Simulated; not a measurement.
# Structure of Si

Si in the hexagonal space group P6/mmm, a = 2.628 Å and c = 2.439 Å. This is the relaxed structure, by LDA.

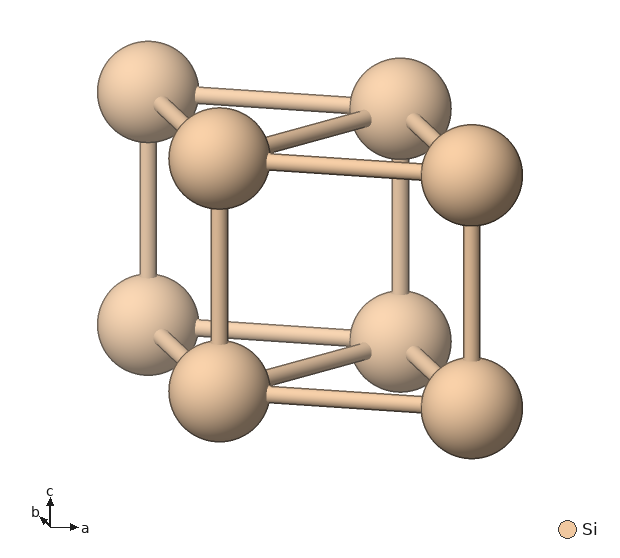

Around each Si lie eight Si, two at 2.44 Å and six at 2.63 Å. Taken together, the bonds run through the whole crystal in three dimensions.

With 1 formula unit in a cell of 14.6 Å³ the density is 3.20 g/cm³. This is not the usual form of Si, which has the space group Fd3̄m.

The run (cell relaxation, LDA, Si, 1 atom, k-mesh 15×15×14, cutoff 420 eV) took 4 s on 4 threads of Arm Neoverse N1, shared host.
